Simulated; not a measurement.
# Al2H6OSi: single points with varied inputs, part 2 of 2

Gaussian basis; the settings change from run to run. Earlier steps stand in the parts before.

### 7 LC-wPBE/def2-mTZVP

This run has atoms shaken by 0.08 Å, a grid of angular degree 47.

in.yaml reads:

```yaml
crystal:
  periodic: [false, false, false]
  atoms:
    - {symbol: Al, position_ang: [-2.337728, -0.281500, -1.044559]}
    - {symbol: O, position_ang: [-0.967195, -0.392941, -0.154667]}
    - {symbol: Si, position_ang: [0.439882, -0.708950, 0.873354]}
    - {symbol: Al, position_ang: [1.860812, 1.038101, 0.315548]}
    - {symbol: H, position_ang: [-3.264208, 0.679566, -0.515176]}
    - {symbol: H, position_ang: [-2.433557, -0.817953, -2.455609]}
    - {symbol: H, position_ang: [1.083283, -2.006131, 0.622799]}
    - {symbol: H, position_ang: [0.003354, -0.671397, 2.362254]}
    - {symbol: H, position_ang: [3.498585, 0.933328, 0.948681]}
    - {symbol: H, position_ang: [1.867034, 2.297212, -0.805704]}
basis:
  gaussian: {orbitals: def2-mTZVP, final_grid: {core_spheres: 20, valence_spheres: 16, degree: 47}}
hamiltonian: {xc: {name: LC-wPBE}}
```

The run is started by

```
$ dft run in.yaml --threads 2 --pin off --events-out ev --progress --plain --max-ram 4352MiB
```

The program printed:

```text
Functional definition: LC-wPBE
  name "LC-wPBE"
  cite "Vydrov & Scuseria, J. Chem. Phys. 125, 234109 (2006) doi:10.1063/1.2409292"
  cite "Heyd & Scuseria, J. Chem. Phys. 120, 7274 (2004) doi:10.1063/1.1668634"
  cite "Ernzerhof & Perdew, J. Chem. Phys. 109, 3313 (1998) doi:10.1063/1.476928"
  cite "Perdew, Burke & Ernzerhof, Phys. Rev. Lett. 77, 3865 (1996) doi:10.1103/PhysRevLett.77.3865"
  parent pbe
  parameter omega = 0.4/bohr
  exchange = pbe_x_sr(omega) + exact_x_lr(omega)
  correlation = pbe_c
1092 factors; their error is unknown
435 factors; integrals over basis functions are off by at most 1.9e-5 eV
mean field evaluation 1: about -23203.5345 eV, gradient 5.8e1 eV
mean field evaluation 2: about -23199.1336 eV, gradient 7.8e1 eV
mean field evaluation 4: about -23209.2717 eV, gradient 8.3e-1 eV
mean field evaluation 8: about -23209.2433 eV, gradient 6.8e-2 eV
mean field evaluation 16: about -23209.2433 eV, gradient 2.4e-5 eV
mean field -23209.24327746 eV, -852.9239586564 hartree, gradient 2.4e-5 eV, S^2 0.000000; 0 other end points of the search recorded, 0 dependent functions left out
reference -23209.24327747 eV, -852.9239586568 hartree; 27, 27 occupied and 81, 81 virtual orbitals, 1092 factors
Total energy: -23209.24327747 eV, -852.9239586568 hartree
```

Wall time 2.9 s (2 threads of Arm Neoverse V2, shared host).

### 8 wPBEh/def2-TZVPP

Options: multiplicity 3.

in.yaml reads:

```yaml
crystal:
  periodic: [false, false, false]
  atoms:
    - {symbol: Al, position_ang: [-2.284510, -0.215690, -1.068819]}
    - {symbol: O, position_ang: [-0.902709, -0.449537, -0.142371]}
    - {symbol: Si, position_ang: [0.434582, -0.678647, 0.768740]}
    - {symbol: Al, position_ang: [2.152788, 1.033496, 0.325170]}
    - {symbol: H, position_ang: [-3.411113, 0.732243, -0.495815]}
    - {symbol: H, position_ang: [-2.376420, -0.950637, -2.464305]}
    - {symbol: H, position_ang: [0.980694, -2.048011, 0.510836]}
    - {symbol: H, position_ang: [0.053192, -0.674289, 2.215900]}
    - {symbol: H, position_ang: [3.540349, 1.019360, 1.103914]}
    - {symbol: H, position_ang: [1.896146, 2.180513, -0.750152]}
basis:
  gaussian: {orbitals: def2-TZVPP}
magnetization: {spin_polarized: true, initial_magnetization: 2}
hamiltonian: {xc: {name: wPBEh}}
```

Same command.

The program printed:

```text
Functional definition: wPBEh
  name "wPBEh"
  cite "Heyd, Scuseria & Ernzerhof, J. Chem. Phys. 118, 8207 (2003) doi:10.1063/1.1564060"
  cite "Krukau, Vydrov, Izmaylov & Scuseria, J. Chem. Phys. 125, 224106 (2006) doi:10.1063/1.2404663"
  cite "Heyd & Scuseria, J. Chem. Phys. 120, 7274 (2004) doi:10.1063/1.1668634"
  cite "Ernzerhof & Perdew, J. Chem. Phys. 109, 3313 (1998) doi:10.1063/1.476928"
  cite "Perdew, Burke & Ernzerhof, Phys. Rev. Lett. 77, 3865 (1996) doi:10.1103/PhysRevLett.77.3865"
  parent pbe
  parameter a = 0.25
  parameter omega = 0.11/bohr
  exchange = wpbe_x - a*pbe_x_sr(omega) + a*exact_x_sr(omega)
  correlation = pbe_c
1396 factors; their error is unknown
134 factors; integrals over basis functions are off by at most 1.0e-6 eV
mean field evaluation 1: about -23199.7118 eV, gradient 4.2e1 eV
mean field evaluation 2: about -23163.2761 eV, gradient 9.5e1 eV
mean field evaluation 4: about -23205.4679 eV, gradient 4.2e0 eV
mean field evaluation 8: about -23205.6041 eV, gradient 1.3e-1 eV
mean field evaluation 16: about -23205.6436 eV, gradient 2.2e-4 eV
mean field -23205.64358290 eV, -852.7916723213 hartree, gradient 7.4e-5 eV, S^2 2.004724; 1 other end points of the search recorded, 0 dependent functions left out
reference -23205.64364643 eV, -852.7916746560 hartree; 28, 26 occupied and 213, 215 virtual orbitals, 1396 factors
Total energy: -23205.64364643 eV, -852.7916746560 hartree
```

It took 14 s on 2 threads of Arm Neoverse V2, shared host; peak memory 0.87 GiB.

⟨S²⟩ 2.005.

### 9 r2SCAN0/def2-mTZVPP

This run has D3(BJ) with three-body dispersion.

in.yaml, as its differences from that of step 8:

```diff
@@ -14,4 +14,4 @@
 basis:
-  gaussian: {orbitals: def2-TZVPP}
-magnetization: {spin_polarized: true, initial_magnetization: 2}
-hamiltonian: {xc: {name: wPBEh}}
+  gaussian: {orbitals: def2-mTZVPP}
+hamiltonian: {xc: {name: r2SCAN0}, dispersion: d3bjatm}
+output: {forces: true}
```

Launched as before.

The program printed:

```text
Functional definition: r2SCAN0
  name "r2SCAN0"
  cite "Bursch, Neugebauer, Ehlert & Grimme, J. Chem. Phys. 156, 134105 (2022) doi:10.1063/5.0086040"
  cite "Furness, Kaplan, Ning, Perdew & Sun, J. Phys. Chem. Lett. 11, 8208 (2020) doi:10.1021/acs.jpclett.0c02405"
  cite "Furness, Kaplan, Ning, Perdew & Sun, J. Phys. Chem. Lett. 11, 9248 (2020) doi:10.1021/acs.jpclett.0c03077"
  parent r2scan
  parameter a = 0.25
  parameter k0 = 0.174
  parameter k1 = 0.065
  parameter a1 = 4.9479
  exchange = (1 - a)*r2scan_x(k0 = k0, k1 = k1, a1 = a1) + a*exact_x
  correlation = r2scan_c
1145 factors; integrals over basis functions are off by at most 1.3e-3 eV
mean field evaluation 1: about -23209.3261 eV, gradient 5.7e1 eV
mean field evaluation 2: about -23192.7485 eV, gradient 1.1e2 eV
mean field evaluation 4: about -23214.7793 eV, gradient 1.1e0 eV
mean field evaluation 8: about -23214.8256 eV, gradient 4.2e-2 eV
mean field evaluation 16: about -23214.8256 eV, gradient 1.6e-5 eV
mean field -23214.82560359 eV, -853.1291053578 hartree, gradient 1.6e-5 eV, S^2 0.000000; 0 other end points of the search recorded, 0 dependent functions left out
the calculation of the forces begins
reference -23214.82561987 eV, -853.1291059561 hartree; 27, 27 occupied and 98, 98 virtual orbitals, 1145 factors
Total energy: -23214.89434454 eV, -853.1316315411 hartree
Atom 0 at    -2.284510    -0.215690    -1.068819 Å, force    -0.011921     0.008018    -0.012274 eV/Å
Atom 1 at    -0.902709    -0.449537    -0.142371 Å, force     0.016712    -0.026560     0.028876 eV/Å
Atom 2 at     0.434582    -0.678647     0.768740 Å, force    -0.008342    -0.062228     0.047322 eV/Å
Atom 3 at     2.152788     1.033496     0.325170 Å, force     0.029439     0.031549    -0.009746 eV/Å
Atom 4 at    -3.411113     0.732243    -0.495815 Å, force     0.062805    -0.060414    -0.044367 eV/Å
Atom 5 at    -2.376420    -0.950637    -2.464305 Å, force    -0.004345     0.049923     0.084102 eV/Å
Atom 6 at     0.980694    -2.048011     0.510836 Å, force    -0.057802     0.122325     0.022290 eV/Å
Atom 7 at     0.053192    -0.674289     2.215900 Å, force     0.027181    -0.004404    -0.133360 eV/Å
Atom 8 at     3.540349     1.019360     1.103914 Å, force    -0.079184     0.007773    -0.050509 eV/Å
Atom 9 at     1.896146     2.180513    -0.750152 Å, force     0.025458    -0.065983     0.067665 eV/Å
Dipole moment:    -0.050733     0.014975    -0.038728 e Å
```

Wall time 4.5 s (2 threads of Arm Neoverse V2, shared host); peak memory 0.27 GiB.

Largest force 0.137 eV/Å, dipole 0.31 D.

### 10 B3LYP5/cc-pVTZ

This run has charge -1, multiplicity 2, finite nuclei.

in.yaml, as its differences from that of step 9:

```diff
@@ -14,4 +14,5 @@
 basis:
-  gaussian: {orbitals: def2-mTZVPP}
-hamiltonian: {xc: {name: r2SCAN0}, dispersion: d3bjatm}
-output: {forces: true}
+  gaussian: {orbitals: cc-pVTZ, nuclear_model: gaussian}
+total_charge: -1
+magnetization: {spin_polarized: true, initial_magnetization: 1}
+hamiltonian: {xc: {name: B3LYP5}}
```

The command is unchanged.

The program printed:

```text
Functional definition: B3LYP5
  name "B3LYP5"
  cite "Stephens, Devlin, Chabalowski & Frisch, J. Phys. Chem. 98, 11623 (1994) doi:10.1021/j100096a001"
  cite "Becke, Phys. Rev. A 38, 3098 (1988) doi:10.1103/PhysRevA.38.3098"
  cite "Lee, Yang & Parr, Phys. Rev. B 37, 785 (1988) doi:10.1103/PhysRevB.37.785"
  cite "Vosko, Wilk & Nusair, Can. J. Phys. 58, 1200 (1980) doi:10.1139/p80-159"
  parameter a0 = 0.2
  parameter ax = 0.72
  parameter ac = 0.81
  exchange = (1 - a0 - ax)*slater_x + ax*b88_x + a0*exact_x
  correlation = (1 - ac)*vwn5_c + ac*lyp_c
1381 factors; their error is unknown
mean field evaluation 1: about -23213.5698 eV, gradient 2.3e1 eV
mean field evaluation 2: about -23210.2092 eV, gradient 3.3e1 eV
mean field evaluation 4: about -23216.0743 eV, gradient 1.8e0 eV
mean field evaluation 8: about -23216.1286 eV, gradient 6.9e-1 eV
mean field evaluation 16: about -23216.1883 eV, gradient 1.2e-3 eV
mean field evaluation 32: about -23216.1874 eV, gradient 1.1e-1 eV
mean field -23216.18826923 eV, -853.1791823967 hartree, gradient 1.0e-5 eV, S^2 0.753341; 3 other end points of the search recorded, 0 dependent functions left out
reference -23216.18859836 eV, -853.1791944918 hartree; 28, 27 occupied and 188, 189 virtual orbitals, 1381 factors
Total energy: -23216.18859836 eV, -853.1791944918 hartree
```

Wall time 21 s (2 threads of Arm Neoverse V2, shared host); peak memory 0.75 GiB.

⟨S²⟩ 0.753.

### 11 All runs side by side

```csv
level,charge,multiplicity,geometry,functions,energy (eV),time
RPA/ANO-RCC-VTZP,0,1,relaxed,216,-23228.419,2 min
SVWN5/cc-pVDZ,0,1,relaxed,98,-23149.440,1.2 s
B2PLYP/STO-3G,0,1,relaxed,38,-22923.284,8.5 s
r2SCAN50/6-31G*,0,1,relaxed,84,-23211.726,3.4 s
SPW92/aug-cc-pVTZ,0,1,relaxed,334,-23114.090,5.5 s
LC-wPBE/def2-mTZVP,0,1,shaken,108,-23209.243,2.9 s
wPBEh/def2-TZVPP,0,3,relaxed,241,-23205.644,14 s
r2SCAN0/def2-mTZVPP,0,1,relaxed,125,-23214.894,4.5 s
B3LYP5/cc-pVTZ,-1,2,relaxed,216,-23216.189,21 s
```

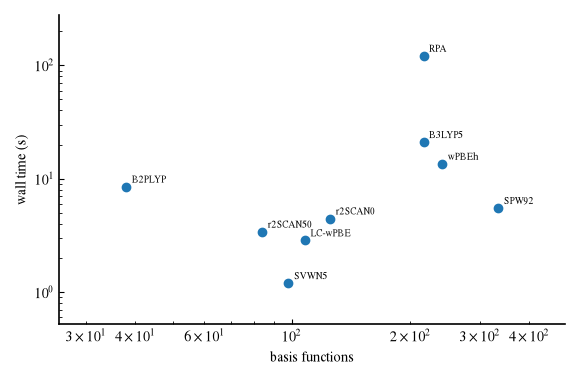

Wall time against the number of basis functions (shared host).

### 12 Outcome

What follows sums up all 2 parts.

| quantity | value |
| --- | --- |
| runs | 9 |
| quickest | SVWN5/cc-pVDZ, 1.2 s |
| slowest | RPA/ANO-RCC-VTZP, 2 min |
| spread of total energies, same state and geometry | 305.1 eV |
| dipole, same state and geometry | 0.13 to 0.73 D |

**Reading.** Run time spans a factor of 101, from SVWN5/cc-pVDZ to RPA/ANO-RCC-VTZP. The jobs differ in tasks and options as well as level. The totals spread over 305 eV; they can't be compared across methods or bases. Some of these runs are scalar-relativistic and others not, which shifts the totals of all-electron atoms past neon by eV; core potentials, where a basis has them, take the core out of the total altogether. At the PBE0-D4/def2-TZVP geometry and in the same state, runs without warnings or point charges leave forces up to 2.56 eV/Å (B2PLYP/STO-3G).
